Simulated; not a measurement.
# Bands by layer and vacuum level of monolayer ScCl3, part 3 of 3

How far below the vacuum do the levels of monolayer ScCl3 lie, and where along the normal do they sit?

DFT, PBEsol, plane-wave PAW, default files, scalar-relativistic.

So far, gap on the k-mesh (eV): step 2 (relaxation) 3.96; step 3 (layer-resolved bands, DOS and potential) 3.94.

**4. Core levels by total-energy differences**

One site of each element is chosen, so the run gives levels and no shifts between sites. Each chosen atom gets a core hole in a self-consistent pass of its own.

Input file input.yaml:

```yaml
crystal:
  lattice:
    - [6.3840000001, 0.0, 0.0]
    - [-3.1920000001, 5.5287061779, 0.0]
    - [0.0, 0.0, 17.91592]
  atoms:
    - { symbol: Cl, position: [1.0303996214, 0.3333262954, 0.578516558] }
    - { symbol: Cl, position: [0.302926674, -0.0303996214, 0.578516558] }
    - { symbol: Cl, position: [0.6666737046, 0.697073326, 0.578516558] }
    - { symbol: Sc, position: [0.3333333333, 0.6666666667, 0.5000133508] }
    - { symbol: Sc, position: [0.0, 0.0, 0.4999866492] }
    - { symbol: Cl, position: [0.3029337119, 0.3333403712, 0.421483442] }
    - { symbol: Cl, position: [1.0304066593, 0.6970662881, 0.421483442] }
    - { symbol: Cl, position: [0.6666596288, -0.0304066593, 0.421483442] }
kpoints:
  mp_grid: { grid: [6, 6, 1] }
scf:
  occupations: { method: fermi_dirac, width: 0.02 }
  n_extra_bands: 8
hamiltonian:
  xc: pbesol
  pseudopotentials: { kind: paw }
output:
  forces: true
  write_potential: true
  volumetric_format: []
  core_levels:
    shells: { Sc: "2p", Cl: "2p" }
    counted_from: conduction_bottom
    add_spin: always
```

Launch:

```console
> dft run input.yaml --threads 4 --pin off --max-ram 8192MiB --backend cpu --events-out ev --progress --plain --runs-dir out
```

Numbers of over 12 decimals in the logs are rounded to 6 here.

Output:

```text
[...]
Crystal: 8 atoms, lattice volume = 632.347 Å³
Basis set: ecut = 420 eV, 12359 PW (Γ), exchange–correlation on 90×90×240 points (8 copies of the dense FFT grid, shifted against one another)
Bands: 40, of which v1, the nominal top of the filled ones, is band 32 counted from 1 (31 counted from 0)
Symmetry: 6 space group operations
[...]
k-points: 8 of 36
[...]
SCF iter   1: F=—  HF=-10604.651938 eV  |F-HF|=—  |Δ(HF+E_count)|=         —  Δρ=2.32e-3  dr2=6.24e-2  ethr=1.77e-3  ⟨swp⟩=7.2  Hψ=1408  notcnv=0
[...]
SCF iter   7: F=-10604.639520 eV  HF=-10604.639520 eV  |F-HF|=3.35e-9  |Δ(HF+E_count)|=   1.13e-7  Δρ=7.79e-7  dr2=4.12e-9  ethr=1.56e-10  ⟨swp⟩=14.8  Hψ=2424  notcnv=0
SCF 1 converged in 7 iterations: F = -10604.639520 eV  dr2 = 4.12e-9
[...]
── core hole 1/2: 2p of Cl 0 ──
── 2p of Cl 0: 199.508 eV over the cell without the hole, in 16 iterations ──
── core hole 2/2: 2p of Sc 3 ──
── 2p of Sc 3: 399.386 eV over the cell without the hole, in 15 iterations ──
SCF converged after 7 iterations
Free energy (F): -10604.639520 eV
[...]
Internal energy: -10604.639520 eV  (E = F + TS)
E sigma→0 (E₀):  -10604.639520 eV
Fermi energy:    -2.988664 eV
[...]
--- Forces (eV/Å), atoms counted from 1 ---
  atom   1  Cl     0.00461385    -0.00026837     0.02289880
  atom   2  Cl    -0.00253934    -0.00386153     0.02289880
  atom   3  Cl    -0.00207451     0.00412990     0.02289880
  atom   4  Sc     0.00000000    -0.00000000    -0.00084435
  atom   5  Sc    -0.00000000     0.00000000     0.00084435
  atom   6  Cl    -0.00461385     0.00026837    -0.02289880
  atom   7  Cl     0.00253934     0.00386153    -0.02289880
  atom   8  Cl     0.00207451    -0.00412990    -0.02289880
  max |Σ_I F_I| component: 1.04e-17 eV/Å
--- Band table (eV; the first three rows and the last of 8) ---
  k-point 0: bands = [... 28 lower, -5.1361, -5.1361, -4.9608, -4.9608, -0.6828, -0.6828, -0.6771, -0.6643, ... 4 higher]
  k-point 1: bands = [... 28 lower, -5.2110, -5.1605, -5.0898, -5.0050, -0.8135, -0.7635, -0.6655, -0.4935, ... 4 higher]
  k-point 2: bands = [... 28 lower, -5.3658, -5.2272, -5.0475, -4.9987, -0.9251, -0.9199, -0.6311, -0.5352, ... 4 higher]
  k-point 7: bands = [... 28 lower, -5.3766, -5.2619, -5.1035, -5.1035, -1.0052, -1.0052, -0.6678, -0.5522, ... 4 higher]
--- Core levels from the conduction bottom, as differences alone (as output.core_levels.counted_from types it; a hole's nearest image at 6.4 Å) ---
  the holes have spin, as output.core_levels.add_spin types it
  atom         alike  shell      binding/eV   shift/eV difference/eV images/eV   SCF
  Cl 0             6     2p               –     +0.000       199.508         –    16
  Sc 3             2     2p               –     +0.000       399.386         –    15
  the dataset of Cl with a 2p hole: scattering error 0.000 eV (0.001 eV in the local channel); free atom: scalar-relativistic, large and small components
  the two lines of Cl's 2p: 2p1/2 +1.086 eV and 2p3/2 -0.543 eV off its levels, 1 : 2 in strength
  the dataset of Sc with a 2p hole: scattering error 0.004 eV; free atom: scalar-relativistic, large and small components
  the two lines of Sc's 2p: 2p1/2 +3.005 eV and 2p3/2 -1.503 eV off its levels, 1 : 2 in strength
```

Wall time 44 s (4 threads of AMD EPYC 7B13 (Zen 3), shared host); peak memory 1.6 GiB; 2.8 min of CPU time.

Levels are total-energy differences with one electron taken from the core. The electron stays in the lowest empty state, so these are excitation energies, not binding energies. The hole's nearest image is 6.4 Å away.

```tsv
atom	region	shell	level (eV)	shift (eV)	j lines (eV)	doubts
Cl1	layer 1	2p	199.51	-	200.59 / 198.97	-
Sc4	layer 2	2p	399.39	-	402.39 / 397.88	-
```

Levels of p, d and f shells are means over their two j lines, weighted by degeneracy; the splitting comes from the atom's own solve. 

**5. Maps in the surface zone**

Analysers record intensity over the zone at fixed energy, so the same weights are taken on a square grid of wave vectors.

input.yaml, the sections that differ from step 4:

```yaml
scf:
  occupations: { method: fermi_dirac, width: 0.02 }
  n_extra_bands: 13
output:
  forces: true
  write_potential: true
  volumetric_format: []
  eigenstates:
    kpoints:
      - [0.2836882, -0.2621883, 0.0]
      - [0.3433808, -0.2920347, 0.0]
      - [0.4030735, -0.321881, 0.0]
      - [0.4627661, -0.3517273, 0.0]
      - [-0.4775412, -0.3815736, 0.0]
      - [-0.4178486, -0.41142, 0.0]
      # [... 305 more points ...]
      - [-0.0596927, 0.0298463, 0.0]
      - [0.0, 0.0, 0.0]
    e_range: [-3.0, 1.5]
    unfold:
      supercell_matrix: [[1, 0, 0], [0, 1, 0], [0, 0, 1]]
      layers:
        axis: 3
        edges: [0.198218, 0.441109, 0.46651, 0.53349, 0.558891, 0.801781]
# crystal, kpoints, hamiltonian: as in step 4
```

Output:

```text
[...]
Crystal: 8 atoms, lattice volume = 632.347 Å³
Basis set: ecut = 420 eV, 12359 PW (Γ), exchange–correlation on 90×90×240 points (8 copies of the dense FFT grid, shifted against one another)
Bands: 45, of which v1, the nominal top of the filled ones, is band 32 counted from 1 (31 counted from 0)
Symmetry: 6 space group operations
[...]
k-points: 8 of 36
[...]
SCF iter   1: F=—  HF=-10604.652191 eV  |F-HF|=—  |Δ(HF+E_count)|=         —  Δρ=2.32e-3  dr2=6.15e-2  ethr=1.77e-3  ⟨swp⟩=9.0  Hψ=1746  notcnv=0
[...]
SCF iter   7: F=-10604.639520 eV  HF=-10604.639520 eV  |F-HF|=3.09e-9  |Δ(HF+E_count)|=   1.70e-7  Δρ=6.78e-7  dr2=3.73e-9  ethr=1.56e-10  ⟨swp⟩=20.8  Hψ=2683  notcnv=0
SCF 1 converged in 7 iterations: F = -10604.639520 eV  dr2 = 3.73e-9
[...]
SCF converged after 7 iterations
Free energy (F): -10604.639520 eV
[...]
Internal energy: -10604.639520 eV  (E = F + TS)
E sigma→0 (E₀):  -10604.639520 eV
Fermi energy:    -2.988649 eV
[...]
--- Forces (eV/Å), atoms counted from 1 ---
  atom   1  Cl     0.00460897    -0.00026863     0.02289964
  atom   2  Cl    -0.00253712    -0.00385717     0.02289964
  atom   3  Cl    -0.00207185     0.00412580     0.02289964
  atom   4  Sc     0.00000000    -0.00000000    -0.00084444
  atom   5  Sc     0.00000000     0.00000000     0.00084444
  atom   6  Cl    -0.00460897     0.00026863    -0.02289964
  atom   7  Cl     0.00253712     0.00385717    -0.02289964
  atom   8  Cl     0.00207185    -0.00412580    -0.02289964
  max |Σ_I F_I| component: 6.94e-18 eV/Å
--- Band table (eV; the first three rows and the last of 8) ---
  k-point 0: bands = [... 28 lower, -5.1361, -5.1361, -4.9608, -4.9608, -0.6827, -0.6827, -0.6771, -0.6643, ... 9 higher]
  k-point 1: bands = [... 28 lower, -5.2110, -5.1605, -5.0898, -5.0050, -0.8135, -0.7635, -0.6655, -0.4935, ... 9 higher]
  k-point 2: bands = [... 28 lower, -5.3658, -5.2272, -5.0475, -4.9987, -0.9251, -0.9199, -0.6311, -0.5352, ... 9 higher]
  k-point 7: bands = [... 28 lower, -5.3766, -5.2619, -5.1035, -5.1035, -1.0052, -1.0052, -0.6678, -0.5521, ... 9 higher]
```

The job ended after 86 s (4 threads; peak memory 4.7 GiB).

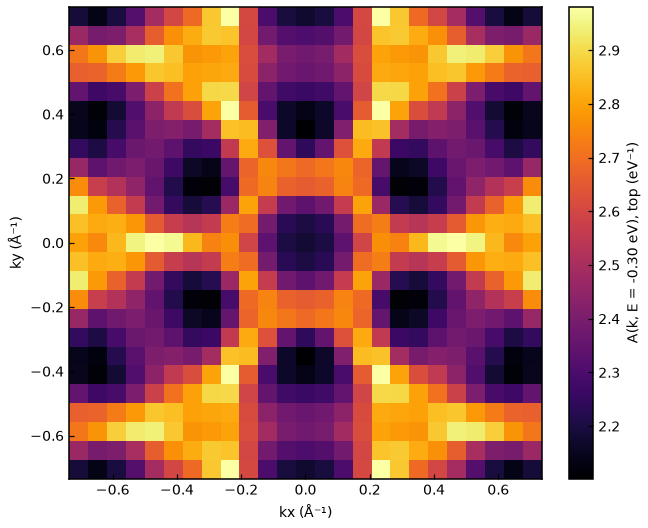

A(k, E = -0.30 eV), top over kx and ky. Zero: valence-band maximum; centre [0, 0, 0]; axes [1, 0, 0], [0, 1, 0].

Levels are drawn here with a half width of 0.15 eV, so heights of A(k,E) don't compare between steps with other widths.

In the map at -0.30 eV the intensity peaks 0.47 Å⁻¹ from the map's centre (the map runs past the first zone), and 100 % of the points pass 30 % of that peak; the grid step of 0.06 Å⁻¹ is coarse against sharp contours.

**6. Another try**

In this try the input is made faulty on purpose, to show what that does.

This step: DFT, PBEsol, plane-wave PAW, default files, scalar-relativistic; changed: crystal.atoms[0].position = [0.0, 0.0, 0.49998665], scf.max_iter = 75.

Input file input.yaml:

```yaml
crystal:
  lattice:
    - [6.3840000001, 0.0, 0.0]
    - [-3.1920000001, 5.5287061779, 0.0]
    - [0.0, 0.0, 17.91592]
  atoms:
    - { symbol: Cl, position: [0.0, 0.0, 0.49998665] }
    - { symbol: Cl, position: [0.302926674, -0.0303996214, 0.578516558] }
    - { symbol: Cl, position: [0.6666737046, 0.697073326, 0.578516558] }
    - { symbol: Sc, position: [0.3333333333, 0.6666666667, 0.5000133508] }
    - { symbol: Sc, position: [0.0, 0.0, 0.4999866492] }
    - { symbol: Cl, position: [0.3029337119, 0.3333403712, 0.421483442] }
    - { symbol: Cl, position: [1.0304066593, 0.6970662881, 0.421483442] }
    - { symbol: Cl, position: [0.6666596288, -0.0304066593, 0.421483442] }
kpoints:
  mp_grid: { grid: [6, 6, 1] }
scf:
  occupations: { method: fermi_dirac, width: 0.02 }
  n_extra_bands: 13
  max_iter: 75
hamiltonian:
  xc: pbesol
  pseudopotentials: { kind: paw }
output:
  forces: true
  write_potential: true
  volumetric_format: []
  dos:
    projected: true
    de: 0.05
    e_range: [-30, 12]
    method: { smearing: { sigma: 0.12, scheme: gaussian } }
```

Output:

```text
Error: atoms 0 (Cl) and 4 (Sc) coincide: fractional positions [0.0, 0.0, 0.49998665] and [0.0, 0.0, 0.4999866492] are 1.43e-8 Å apart, within the symmetry tolerance 1e-5 (fractional) on every axis — remove the duplicate or separate the sites (indices count the expanded atom list at the failing check: the typed cell's during the `space_group:` round-trip, otherwise the final one with `supercell:` and `defects:` applied)
```

Run time: 0.04 s. Hardware: 4 threads; peak memory 0.044 GiB.

The run ended with an error.

The program's message: “Error: atoms 0 (Cl) and 4 (Sc) coincide: fractional positions [0.0, 0.0, 0.49998665] and [0.0, 0.0, 0.4999866492] are 1.43e-8 Å apart, within the symmetry tolerance 1e-5 (fractional) on every axis — r …”

The change that led to it: crystal.atoms[0].position = [0.0, 0.0, 0.49998665].

**7. Summary of results**

| Quantity | Value |
| --- | --- |
| ionisation potential | 8.15 eV |
| electron affinity (Kohn–Sham) | 4.21 eV |

**Reading.** The valence top of monolayer ScCl3 lies 8.15 eV below the vacuum and the lowest empty level 4.21 eV. The gap on the path is nearly direct (the least direct gap, at M, is within 0.03 eV). At 21.2 eV the valence spectrum has its highest listed peaks within 10.8 eV at 0.2 eV (Cl 3p) and 1.9 eV (Cl 3p). At 1486.7 eV the valence spectrum has its highest listed peaks within 13 eV at 0.2 eV (Cl 3p), 1.9 eV (Cl 3p) and 12.7 eV (Cl 3s). The shell named is the one with most of the intensity, cross sections included, not always the one with most states there. In the main run, from 1486.7 eV towards hard X-rays the Cl 3s share grows by 37 points, as its cross section falls more slowly with photon energy than those of the shells it gains on. The in-plane lattice is the parent's, not this functional's own, and band edges are sensitive to such strain. The affinity uses the Kohn–Sham gap, which is too small, so the true affinity is lower and the true ionisation potential usually higher.

[Logs are printed without paths, hosts, clocks, repeated set-up lines and the standing remarks that a program may print on its own settings, such as how far it seeks lower states.]

[Hosts, paths, dates, database ids (printed as entryN), source tags and the programs' standing remarks are cut or masked in the printed files.]

[Maps of the electrostatic potential energy from the program leave out the sawtooth potential of an applied field or a dipole correction, so their vacuum need not be flat; work functions include it.]
